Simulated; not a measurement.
# KBe4I: a trial structure relaxed, part 2 of 3

Where does this trial cell of KBe4I go when cell and atoms are let free?

DFT PBE, scalar-relativistic, plane waves, PAW. Earlier steps stand in the parts before.

### Step 4. Relaxation on the finer mesh

The end of the coarse run is made exact in the group found at a tolerance of 0.06 Å and reduced to its primitive cell.

Input file input.yaml:

```yaml
crystal:
  lattice:
    - [4.8846291694, 0.0, 0.0]
    - [0.0, 4.8846291694, 0.0]
    - [0.0, 0.0, 7.3443206452]
  atoms:
    - { symbol: K, position: [0.0, 0.0, 0.5] }
    - { symbol: Be, position: [0.0, 0.5, 0.1442336175] }
    - { symbol: Be, position: [0.5, 0.0, 0.1442336175] }
    - { symbol: Be, position: [0.0, 0.5, 0.8557663825] }
    - { symbol: Be, position: [0.5, 0.0, 0.8557663825] }
    - { symbol: I, position: [0.5, 0.5, 0.0] }
basis:
  ecutwfc: 420
kpoints:
  mp_grid: { grid: [8, 8, 6] }
hamiltonian:
  xc: pbe
scf:
  occupations: { method: gaussian, width: 0.1 }
output:
  forces: true
  stress: true
  eigenvalues: true
  write_density: true
  write_potential: true
  elf: true
  volumetric_format: npy
relax:
  adjacent_minimum: "off"
  f_tol: 0.01
  max_steps: 80
  cell: { stress_tol: 0.05 }
```

Command:

```sh
> dft run input.yaml --threads 1 --pin off --max-ram 2560MiB --backend cpu --events-out ev --progress --plain --runs-dir out
```

The log of the run:

```text
Warning: RAYON_NUM_THREADS=1 ignored (pool sized by the plan → 1); use --threads N
Engine: dft, x86_64-unknown-linux-gnu
Pseudopotentials: kind: paw
Pseudopotential: K, paw, valence charge 9, recommended cutoff 420 eV (normal), K.paw
Pseudopotential: Be, paw, valence charge 2, recommended cutoff 420 eV (normal), Be.paw
Pseudopotential: I, paw, valence charge 17, recommended cutoff 420 eV (normal), I.paw
Functional definition: PBE
  parameter kappa = 0.804
  parameter beta = 0.06672455060314922
  exchange = pbe_x(kappa = kappa, mu = beta*pi^2/3)
  correlation = pbe_c(beta = beta)
Crystal: 6 atoms, lattice volume = 175.233 Å³
Basis set: ecut = 420 eV, 3421 PW (Γ), exchange–correlation on 72×72×100 points (8 copies of the dense FFT grid, shifted against one another)
Bands: 23, of which v1, the nominal top of the filled ones, is band 17 counted from 1 (16 counted from 0)
Symmetry: 16 space group operations
Space group: P4/mmm (ITA 123), of the structure as read, at distance tolerance 5.6e-5 Å
k-points: 60 of 384
Non-local potential: K, projectors of the file, l = 0: 3, l = 1: 2, l = 2: 2
Non-local potential: Be, projectors of the file, l = 0: 2, l = 1: 2, l = 2: 1
Non-local potential: I, projectors of the file, l = 0: 2, l = 1: 2, l = 2: 2, l = 3: 2
PAW form: soft (Blöchl's): semilocal exchange-correlation on the pseudo side does not see the compensation charge
PAW one-centre angular grid: K, 110 points (default); XC on 64 Gauss nodes
PAW one-centre angular grid: Be, 110 points (default); XC on 64 Gauss nodes
PAW one-centre angular grid: I, 590 points (default); XC on 64 Gauss nodes
Initial density: superposition of atomic densities (neutral atoms: chi_scale 0, normalization atom), corrected by the library's trained network
Initial wavefunctions: pseudopotential atomic-orbital guess
Functional: x = pbe(κ = 0.804, μ = 0.2195149727645171), c = pbe(β = 0.06672455060314922)
SCF iter   1: F=—  HF=-9412.299837 eV  |F-HF|=—  |Δ(HF+E_count)|=         —  Δρ=3.58e-3  dr2=5.03e-2  ethr=1.77e-3  ⟨swp⟩=9.6  Hψ=8683  notcnv=0
preconditioner: auto → LDOS  [metal: Δε(μ)=0.028 eV  Ē_g=5.005 eV  σ=0.100 eV  W_gap=0.16  n_scr=28 (ndim 8)  ℏωp=10.5 eV  f_vac=0.041  D(μ)=4.20/eV (n_scr^D=28)  β→1.0]
SCF iter   2: F=—  HF=-9412.291453 eV  |F-HF|=—  |Δ(HF+E_count)|=   8.38e-3  Δρ=9.12e-4  dr2=3.11e-3  ethr=1.48e-4  ⟨swp⟩=2.0  Hψ=2291  notcnv=0  defer=24
SCF iter   3: F=—  HF=-9412.292018 eV  |F-HF|=—  |Δ(HF+E_count)|=   5.64e-4  Δρ=2.89e-4  dr2=2.38e-4  ethr=9.14e-6  ⟨swp⟩=2.0  Hψ=1994  notcnv=0  defer=24
SCF iter   4: F=—  HF=-9412.292072 eV  |F-HF|=—  |Δ(HF+E_count)|=   5.43e-5  Δρ=7.72e-5  dr2=1.64e-5  ethr=7.00e-7  ⟨swp⟩=2.0  Hψ=2053  notcnv=0  defer=24
SCF iter   5: F=—  HF=-9412.291952 eV  |F-HF|=—  |Δ(HF+E_count)|=   1.20e-4  Δρ=2.57e-5  dr2=1.54e-6  ethr=4.83e-8  ⟨swp⟩=2.0  Hψ=2061  notcnv=0  defer=24
SCF iter   6: F=—  HF=-9412.291952 eV  |F-HF|=—  |Δ(HF+E_count)|=   8.09e-7  Δρ=7.48e-6  dr2=2.32e-7  ethr=4.52e-9  ⟨swp⟩=2.0  Hψ=2049  notcnv=0  defer=24
SCF iter   7: F=-9412.291952 eV  HF=-9412.291952 eV  |F-HF|=1.74e-9  |Δ(HF+E_count)|=   1.51e-8  Δρ=1.46e-6  dr2=5.91e-9  ethr=2.94e-10  ⟨swp⟩=15.2  Hψ=10085  notcnv=0
SCF 1 converged in 7 iterations: F = -9412.291952 eV  dr2 = 5.91e-9
relax step   1: F+E_penalty+E_count = -9412.29195236 eV  Δ(F+E_penalty+E_count) = +0.000e0 eV  max|allowed force component| = 2.031e-1 eV/Å  Δτ_max = 0.0000 Å  P = -0.451 GPa  Ω = 175.233 Å³  (7 SCF iters, dr2 threshold 1.00e-7 eV, accepted)
Crystal: 6 atoms, lattice volume = 168.137 Å³
Basis set: ecut = 420 eV, 3281 PW (Γ), exchange–correlation on 72×72×100 points (8 copies of the dense FFT grid, shifted against one another)
Initial density: handed on by an earlier stage of this run
Initial wavefunctions: those handed on with the density
iter 1 solved again at ethr=1.22e-4 eV; its pass at ethr=3.10e-3 eV (dr2=4.14e-2 eV) is discarded
SCF iter   1: F=—  HF=-9412.421779 eV  |F-HF|=—  |Δ(HF+E_count)|=         —  Δρ=2.66e-3  dr2=4.03e-2  ethr=1.22e-4  ⟨swp⟩=1.8  Hψ=9212  notcnv=0
preconditioner: auto → LDOS  [metal: Δε(μ)=0.008 eV  Ē_g=5.145 eV  σ=0.100 eV  W_gap=0.04  n_scr=28 (ndim 8)  ℏωp=10.7 eV  f_vac=0.041  D(μ)=3.96/eV (n_scr^D=28)  β→1.0]
SCF iter   2: F=—  HF=-9412.411898 eV  |F-HF|=—  |Δ(HF+E_count)|=   9.88e-3  Δρ=9.31e-4  dr2=1.51e-3  ethr=1.19e-4  ⟨swp⟩=2.0  Hψ=2062  notcnv=0
SCF iter   3: F=—  HF=-9412.412415 eV  |F-HF|=—  |Δ(HF+E_count)|=   5.16e-4  Δρ=2.80e-4  dr2=2.50e-4  ethr=4.45e-6  ⟨swp⟩=2.0  Hψ=2063  notcnv=0
SCF iter   4: F=—  HF=-9412.412421 eV  |F-HF|=—  |Δ(HF+E_count)|=   6.98e-6  Δρ=5.39e-5  dr2=8.91e-6  ethr=7.36e-7  ⟨swp⟩=2.3  Hψ=2146  notcnv=0
SCF iter   5: F=—  HF=-9412.412426 eV  |F-HF|=—  |Δ(HF+E_count)|=   4.70e-6  Δρ=1.43e-5  dr2=9.83e-7  ethr=1.76e-9  ⟨swp⟩=14.2  Hψ=11997  notcnv=0
SCF iter   6: F=-9412.412426 eV  HF=-9412.412426 eV  |F-HF|=4.53e-8  |Δ(HF+E_count)|=   2.34e-7  Δρ=6.69e-6  dr2=1.11e-7  ethr=1.76e-9  ⟨swp⟩=10.8  Hψ=10044  notcnv=0
SCF 2 converged in 6 iterations: F = -9412.412426 eV  dr2 = 1.11e-7
relax step   2: F+E_penalty+E_count = -9412.41242637 eV  Δ(F+E_penalty+E_count) = -1.205e-1 eV  max|allowed force component| = 4.635e-2 eV/Å  Δτ_max = 0.0063 Å  P = +0.150 GPa  Ω = 168.137 Å³  energy of the carried Pulay correction = +4.997e-4 eV  (6 SCF iters, dr2 threshold 6.00e-7 eV, accepted)
Crystal: 6 atoms, lattice volume = 167.639 Å³
Basis set: ecut = 420 eV, 3299 PW (Γ), exchange–correlation on 72×72×100 points (8 copies of the dense FFT grid, shifted against one another)
iter 1 solved again at ethr=1.78e-5 eV; its pass at ethr=3.10e-3 eV (dr2=6.05e-3 eV) is discarded
SCF iter   1: F=—  HF=-9412.442422 eV  |F-HF|=—  |Δ(HF+E_count)|=         —  Δρ=1.39e-3  dr2=5.99e-3  ethr=1.78e-5  ⟨swp⟩=2.0  Hψ=10131  notcnv=0
preconditioner: auto → LDOS  [metal: Δε(μ)=0.036 eV  Ē_g=5.309 eV  σ=0.100 eV  W_gap=0.20  n_scr=28 (ndim 8)  ℏωp=10.7 eV  f_vac=0.047  D(μ)=3.76/eV (n_scr^D=20)  β→1.0]
SCF iter   2: F=—  HF=-9412.442075 eV  |F-HF|=—  |Δ(HF+E_count)|=   3.47e-4  Δρ=6.10e-4  dr2=1.14e-3  ethr=1.76e-5  ⟨swp⟩=2.0  Hψ=2036  notcnv=0
SCF iter   3: F=—  HF=-9412.442434 eV  |F-HF|=—  |Δ(HF+E_count)|=   3.59e-4  Δρ=1.67e-4  dr2=1.21e-4  ethr=3.36e-6  ⟨swp⟩=2.0  Hψ=1700  notcnv=0
SCF iter   4: F=—  HF=-9412.442861 eV  |F-HF|=—  |Δ(HF+E_count)|=   4.28e-4  Δρ=8.85e-5  dr2=2.44e-5  ethr=3.55e-7  ⟨swp⟩=2.2  Hψ=1933  notcnv=0
SCF iter   5: F=—  HF=-9412.442864 eV  |F-HF|=—  |Δ(HF+E_count)|=   2.53e-6  Δρ=1.93e-5  dr2=1.30e-6  ethr=7.17e-8  ⟨swp⟩=2.0  Hψ=1772  notcnv=0
SCF iter   6: F=-9412.442864 eV  HF=-9412.442864 eV  |F-HF|=1.53e-8  |Δ(HF+E_count)|=   2.66e-7  Δρ=3.30e-6  dr2=3.86e-8  ethr=1.76e-9  ⟨swp⟩=12.6  Hψ=10710  notcnv=0
SCF 3 converged in 6 iterations: F = -9412.442864 eV  dr2 = 3.86e-8
relax step   3: F+E_penalty+E_count = -9412.44286413 eV  Δ(F+E_penalty+E_count) = -3.044e-2 eV  max|allowed force component| = 7.410e-2 eV/Å  Δτ_max = 0.0264 Å  P = +0.367 GPa  Ω = 167.639 Å³  energy of the carried Pulay correction = +5.355e-4 eV  (6 SCF iters, dr2 threshold 6.00e-7 eV, accepted)
Crystal: 6 atoms, lattice volume = 170.888 Å³
Basis set: ecut = 420 eV, 3339 PW (Γ), exchange–correlation on 72×72×100 points (8 copies of the dense FFT grid, shifted against one another)
iter 1 solved again at ethr=3.39e-5 eV; its pass at ethr=3.10e-3 eV (dr2=1.15e-2 eV) is discarded
SCF iter   1: F=—  HF=-9412.449218 eV  |F-HF|=—  |Δ(HF+E_count)|=         —  Δρ=1.84e-3  dr2=1.19e-2  ethr=3.39e-5  ⟨swp⟩=1.1  Hψ=8157  notcnv=0
preconditioner: auto → LDOS  [metal: Δε(μ)=0.011 eV  Ē_g=5.270 eV  σ=0.100 eV  W_gap=0.06  n_scr=36 (ndim 8)  ℏωp=10.6 eV  f_vac=0.058  D(μ)=4.27/eV (n_scr^D=36)  β→1.0]
SCF iter   2: F=—  HF=-9412.444511 eV  |F-HF|=—  |Δ(HF+E_count)|=   4.71e-3  Δρ=9.61e-4  dr2=1.76e-3  ethr=3.39e-5  ⟨swp⟩=2.0  Hψ=1855  notcnv=0
SCF iter   3: F=—  HF=-9412.445238 eV  |F-HF|=—  |Δ(HF+E_count)|=   7.28e-4  Δρ=3.03e-4  dr2=2.30e-4  ethr=5.17e-6  ⟨swp⟩=2.2  Hψ=1699  notcnv=0
SCF iter   4: F=—  HF=-9412.445604 eV  |F-HF|=—  |Δ(HF+E_count)|=   3.65e-4  Δρ=1.09e-4  dr2=3.23e-5  ethr=6.76e-7  ⟨swp⟩=2.5  Hψ=2058  notcnv=0
SCF iter   5: F=—  HF=-9412.445598 eV  |F-HF|=—  |Δ(HF+E_count)|=   5.63e-6  Δρ=2.75e-5  dr2=1.74e-6  ethr=9.50e-8  ⟨swp⟩=2.1  Hψ=1751  notcnv=0
SCF iter   6: F=-9412.445598 eV  HF=-9412.445598 eV  |F-HF|=2.24e-9  |Δ(HF+E_count)|=   2.37e-7  Δρ=3.99e-6  dr2=5.37e-8  ethr=1.76e-9  ⟨swp⟩=13.2  Hψ=11374  notcnv=0
SCF 4 converged in 6 iterations: F = -9412.445598 eV  dr2 = 5.37e-8
  Residual-converged pass: ⟨swp⟩=1.0  Hψ=1620  notcnv=0  max |occ|·‖R‖ = 7.0e-9 eV (tolerance 1.0e-8 eV)  dr2=5.37e-8  dr2_onsite=1.09e-9  max |Δocc| = 2.4e-10
relax step   4: F+E_penalty+E_count = -9412.44559807 eV  Δ(F+E_penalty+E_count) = -2.734e-3 eV  max|allowed force component| = 3.417e-2 eV/Å  Δτ_max = 0.0097 Å  P = -0.150 GPa  Ω = 170.888 Å³  energy of the carried Pulay correction = +3.035e-4 eV  (6 SCF iters, dr2 threshold 5.97e-7 eV, accepted)
Crystal: 6 atoms, lattice volume = 170.019 Å³
iter 1 solved again at ethr=2.73e-6 eV; its pass at ethr=3.10e-3 eV (dr2=9.28e-4 eV) is discarded
SCF iter   1: F=—  HF=-9412.446366 eV  |F-HF|=—  |Δ(HF+E_count)|=         —  Δρ=5.72e-4  dr2=1.17e-3  ethr=2.73e-6  ⟨swp⟩=2.2  Hψ=7965  notcnv=0
preconditioner: auto → LDOS  [metal: Δε(μ)=0.030 eV  Ē_g=5.274 eV  σ=0.100 eV  W_gap=0.16  n_scr=28 (ndim 8)  ℏωp=10.7 eV  f_vac=0.056  D(μ)=3.92/eV (n_scr^D=20)  β→1.0]
SCF iter   2: F=—  HF=-9412.445933 eV  |F-HF|=—  |Δ(HF+E_count)|=   4.33e-4  Δρ=3.03e-4  dr2=1.52e-4  ethr=2.73e-6  ⟨swp⟩=2.0  Hψ=1990  notcnv=0
SCF iter   3: F=—  HF=-9412.446007 eV  |F-HF|=—  |Δ(HF+E_count)|=   7.37e-5  Δρ=9.45e-5  dr2=2.02e-5  ethr=4.46e-7  ⟨swp⟩=2.3  Hψ=1857  notcnv=0
SCF iter   4: F=—  HF=-9412.446403 eV  |F-HF|=—  |Δ(HF+E_count)|=   3.96e-4  Δρ=2.93e-5  dr2=1.66e-6  ethr=5.94e-8  ⟨swp⟩=2.2  Hψ=1919  notcnv=0
SCF iter   5: F=—  HF=-9412.446403 eV  |F-HF|=—  |Δ(HF+E_count)|=   3.90e-8  Δρ=7.86e-6  dr2=1.11e-7  ethr=4.89e-9  ⟨swp⟩=2.4  Hψ=2370  notcnv=0
SCF iter   6: F=-9412.446403 eV  HF=-9412.446403 eV  |F-HF|=1.01e-9  |Δ(HF+E_count)|=   1.23e-8  Δρ=1.30e-6  dr2=5.20e-9  ethr=2.15e-10  ⟨swp⟩=10.7  Hψ=9734  notcnv=0
SCF 5 converged in 6 iterations: F = -9412.446403 eV  dr2 = 5.20e-9
relax step   5: F+E_penalty+E_count = -9412.44640282 eV  Δ(F+E_penalty+E_count) = -8.047e-4 eV  max|allowed force component| = 6.587e-5 eV/Å  Δτ_max = 0.0045 Å  P = -0.001 GPa  Ω = 170.019 Å³  energy of the carried Pulay correction = +3.652e-4 eV  (6 SCF iters, dr2 threshold 7.30e-8 eV, accepted)
Basis set: ecut = 420 eV, 3339 PW (Γ), exchange–correlation on 64×64×108 points (8 copies of the dense FFT grid, shifted against one another)
Initial wavefunctions: pseudopotential atomic-orbital guess (no wavefunctions were taken with the density)
iter 1 solved again at ethr=3.12e-6 eV; its pass at ethr=3.10e-3 eV (dr2=1.06e-3 eV) is discarded
SCF iter   1: F=—  HF=-9412.436127 eV  |F-HF|=—  |Δ(HF+E_count)|=         —  Δρ=4.25e-4  dr2=7.19e-5  ethr=3.12e-6  ⟨swp⟩=3.2  Hψ=11921  notcnv=0
preconditioner: auto → LDOS  [metal: Δε(μ)=0.027 eV  Ē_g=5.279 eV  σ=0.100 eV  W_gap=0.15  n_scr=28 (ndim 8)  ℏωp=10.7 eV  f_vac=0.056  D(μ)=3.98/eV (n_scr^D=20)  β→1.0]
SCF iter   2: F=—  HF=-9412.446498 eV  |F-HF|=—  |Δ(HF+E_count)|=   1.04e-2  Δρ=5.43e-5  dr2=4.09e-5  ethr=2.11e-7  ⟨swp⟩=2.2  Hψ=2066  notcnv=0
SCF iter   3: F=—  HF=-9412.446443 eV  |F-HF|=—  |Δ(HF+E_count)|=   5.51e-5  Δρ=3.57e-5  dr2=7.66e-6  ethr=1.20e-7  ⟨swp⟩=1.9  Hψ=1516  notcnv=0
SCF iter   4: F=—  HF=-9412.446490 eV  |F-HF|=—  |Δ(HF+E_count)|=   4.70e-5  Δρ=1.54e-5  dr2=2.87e-6  ethr=2.25e-8  ⟨swp⟩=1.9  Hψ=1482  notcnv=0
SCF iter   5: F=—  HF=-9412.446494 eV  |F-HF|=—  |Δ(HF+E_count)|=   4.03e-6  Δρ=3.15e-6  dr2=1.02e-7  ethr=8.44e-9  ⟨swp⟩=2.0  Hψ=1590  notcnv=0
SCF iter   6: F=—  HF=-9412.446494 eV  |F-HF|=—  |Δ(HF+E_count)|=   1.68e-8  Δρ=8.86e-7  dr2=3.96e-9  ethr=2.99e-10  ⟨swp⟩=2.0  Hψ=1755  notcnv=0
SCF iter   7: F=-9412.446494 eV  HF=-9412.446494 eV  |F-HF|=4.37e-11  |Δ(HF+E_count)|=  1.82e-10  Δρ=1.82e-7  dr2=5.89e-11  ethr=1.00e-12  ⟨swp⟩=7.6  Hψ=9042  notcnv=0
SCF 6 converged in 7 iterations: F = -9412.446494 eV  dr2 = 5.89e-11
relax step   6: F+E_penalty+E_count = -9412.44649436 eV  Δ(F+E_penalty+E_count) = -9.154e-5 eV  max|allowed force component| = 4.234e-4 eV/Å  Δτ_max = 0.0000 Å  P = +0.001 GPa  Ω = 170.019 Å³  stress off target by 9.52e-3 GPa  SCF on the basis re-selected at this cell (its energy is not comparable with the rows above)  (7 SCF iters)
basis re-selected at this cell: Δ(F+E_penalty+E_count) = -9.154e-5 eV, ΔP = +0.002 GPa vs the last step (what re-selecting the basis moved, of the pressure what is left beyond the Pulay correction that the steps carried, after the strain that the cell walked since its last selection, with what the two solves' SCF thresholds leave and, on support functions, any second-order correction that the steps lacked; it is no measure of the basis error at this ecutwfc). The dense FFT grid was sized anew with the basis: this SCF ran on 32×32×54 points, the steps before it on 36×36×50, so part of this shift can come from that change (see relax.cell in the input reference). This SCF's stress stands 9.52e-3 GPa from its target on what of the cell is left free (relax.cell.stress_tol is 5.00e-2 GPa) and its largest allowed force component is 4.23e-4 eV/Å (relax.f_tol is 1.00e-2 eV/Å): within both
SCF converged after 7 iterations
Free energy (F): -9412.446494 eV
Harris-Foulkes:  -9412.446494 eV  (|F-HF|=4.37e-11)
Internal energy: -9412.426626 eV  (E = F + TS)
E sigma→0 (E₀):  -9412.436560 eV
Entropy (-TS):   -0.019869 eV (-3.311 meV/atom)
Fermi energy:    3.339443 eV
--- Per-component energies (eV) ---
  E_band       = -590.075311
  E_kinetic    = 504.590002
  E_local      = -3626.998687  (includes V_loc(G=0)·N_el)
  E_nonlocal   = -58.054453
  E_hartree    = 1700.306290
  E_xc         = -331.603891
  E_vxc        = -362.838452  (∫ρ·V_xc dr)
  E_paw        = -5834.202062  (= ΣΔE_a)
  E_vpaw       = -447.386435  (= ΣTr[D̂ρ^β])
  E_aug_tail   = -0.000039  (compensation charges beyond the density's cutoff)
  E_ewald      = -1766.463787
  E_smearing   = -0.019869  (= −TS)
  E_closure    = 0.000000  (closes the sum)
  Σ components = -9412.446494   (vs F -9412.446494, Δ=0.00e0)
--- Forces (eV/Å), atoms counted from 1 ---
  atom   1  K     -0.00000000     0.00000000     0.00000000
  atom   2  Be     0.00000000     0.00000000     0.00042344
  atom   3  Be     0.00000000     0.00000000     0.00042344
  atom   4  Be     0.00000000     0.00000000    -0.00042344
  atom   5  Be     0.00000000     0.00000000    -0.00042344
  atom   6  I      0.00000000    -0.00000000     0.00000000
  max |Σ_I F_I| component: 2.52e-29 eV/Å
--- Stress (GPa, compression-positive) ---
       -0.003458       0.000000       0.000000
        0.000000      -0.003458       0.000000
        0.000000       0.000000       0.009524
  P = ⅓ Tr σ = 0.0009 GPa (0.009 kbar)
--- Band table (eV; the first three rows and the last of 60) ---
  k-point 0: bands = ["-44.2586", "-44.2554", "-44.2085", "-44.2085", "-44.1844", "-27.4808", "-12.2652", "-10.9845", "-10.9845", "-10.9249", "-2.8528", "-2.8528", "-2.8060", "0.0935", "0.7536", "1.9750", "3.3227", "4.3207", "4.3207", "5.1708", "5.3721", "5.8215", "5.8215"]
  k-point 1: bands = ["-44.2586", "-44.2554", "-44.2085", "-44.2085", "-44.1844", "-27.4808", "-12.2655", "-10.9844", "-10.9844", "-10.9244", "-2.8530", "-2.8530", "-2.8202", "0.1434", "0.7546", "2.0265", "3.1997", "4.3287", "4.3287", "4.9651", "5.6398", "5.7990", "5.7990"]
  k-point 2: bands = ["-44.2586", "-44.2554", "-44.2085", "-44.2085", "-44.1844", "-27.4808", "-12.2659", "-10.9844", "-10.9844", "-10.9234", "-2.8533", "-2.8533", "-2.8477", "0.2451", "0.7566", "2.1856", "2.8956", "4.3453", "4.3453", "4.7839", "5.7542", "5.7542", "5.9626"]
  k-point 59: bands = ["-44.2587", "-44.2552", "-44.2085", "-44.2085", "-44.1843", "-27.4776", "-12.0288", "-11.0231", "-11.0231", "-10.9132", "-4.2192", "-4.2192", "-2.3956", "1.1942", "2.2471", "2.2471", "3.6396", "3.9254", "3.9254", "5.5756", "6.1124", "6.2174", "6.6195"]
--- Relaxed structure (5 steps of the walk, 5 accepted, 1 SCFs on fresh bases) ---
  F+E_penalty+E_count = -9412.44649436 eV   max|allowed force component| = 4.234e-4 eV/Å   (the final SCF, on the basis selected at the relaxed cell)
  cell:  # Å, volume = 170.0187 Å³
    - [4.632287893336393, 1.3449014516309094e-33, 0.0]
    - [2.689802903261819e-33, 4.632287893336393, 0.0]
    - [0.0, 0.0, 7.923289546464831]
  atoms:
    - { symbol: K, position: [-1.2468197059913914e-33, 3.614267779864693e-35, 0.4999999999999999] }
    - { symbol: Be, position: [-4.878234722198057e-34, 0.49999999999999994, 0.140498387800766] }
    - { symbol: Be, position: [0.49999999999999994, 5.881399387234366e-34, 0.140498387800766] }
    - { symbol: Be, position: [-1.1383916725954506e-33, 0.49999999999999994, 0.8595016121992337] }
    - { symbol: Be, position: [0.49999999999999994, -3.975694557851162e-34, 0.8595016121992337] }
    - { symbol: I, position: [0.49999999999999994, 0.49999999999999994, 0.0] }
```

It took 27 s on 1 thread of AMD EPYC 9R45 (Zen 5), shared host; peak memory 0.61 GiB.

Relaxation path:

| step | E - E(step 1) (eV/cell) | largest force component (eV/Å) | pressure (GPa) | volume (Å³) |
| --- | --- | --- | --- | --- |
| 1 | 0.0000 | 0.2031 | -0.45 | 175.23 |
| 2 | -0.1205 | 0.0463 | 0.15 | 168.14 |
| 3 | -0.1509 | 0.0741 | 0.37 | 167.64 |
| 4 | -0.1536 | 0.0342 | -0.15 | 170.89 |
| 5 | -0.1545 | 0.0001 | 0.00 | 170.02 |
| 6 | -0.1545 | 0.0004 | 0.00 | 170.02 |

Step 1 is the start. Step 6 repeats the geometry before it on a plane-wave basis chosen anew for that cell, so its energy need not be comparable with the rows above.

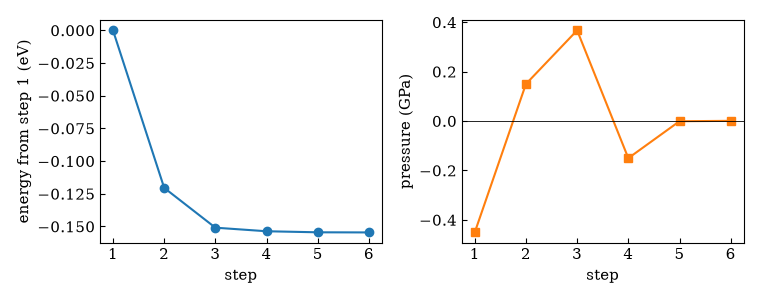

Energy and pressure along the relaxation.

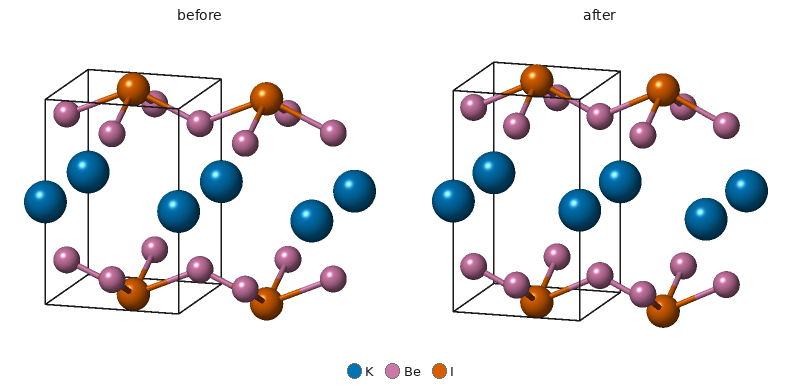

Before and after, at one scale.

|  | before | after | change |
| --- | --- | --- | --- |
| a (Å) | 4.885 | 4.632 | -5.2 % |
| b (Å) | 4.885 | 4.632 | -5.2 % |
| c (Å) | 7.344 | 7.923 | +7.9 % |
| volume (Å³/atom) | 29.21 | 28.34 | -3.0 % |
| shortest distance (Å) | 2.119 | 2.226 | +5.1 % |
| space group (0.01 Å) | P4/mmm | P4/mmm | same |

Forces and stress were held to the start's 16 operations: a distortion of lower symmetry was not tested.

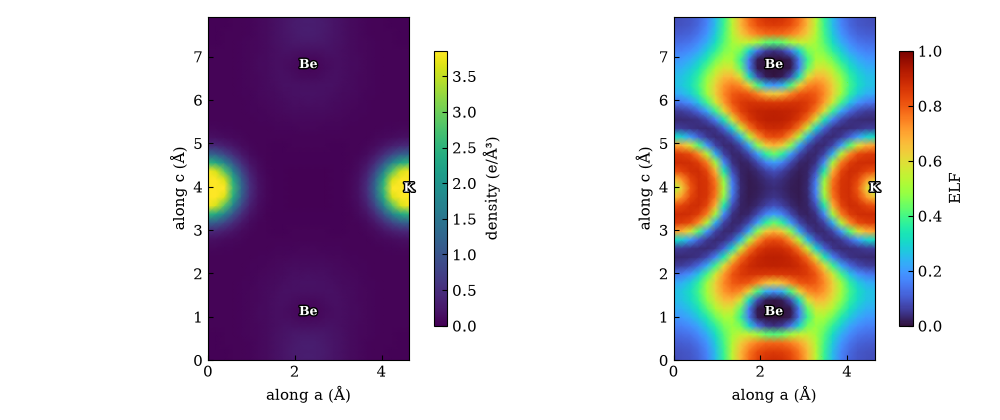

Density (left) and ELF (right) in a lattice plane of the grid's cell (edges 4.63 and 7.92 Å, at 0.000 of the third edge), which holds K and Be. Only atoms in the plane are labelled. Both are smooth fields of the valence electrons: close to the nuclei they are not physical.

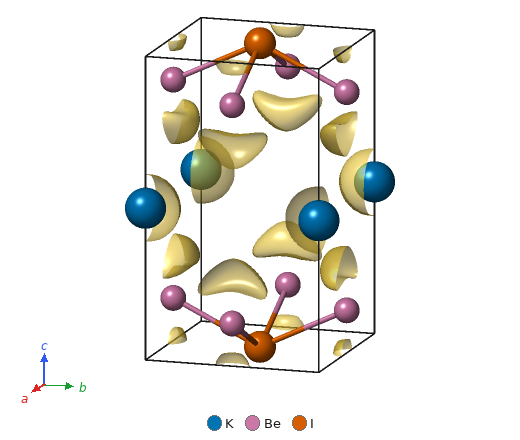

Surface of ELF = 0.82, drawn in one cell.

Maxima of ELF outside the ion cores: 0.91 beside Be, off the lines to its neighbours, 1.3 Å from Be; 0.88 on the Be–Be line, 1.1 Å from Be; 0.66 beside I, off the lines to its neighbours, 1.2 Å from I.

(Continued in part 3 of 3.)
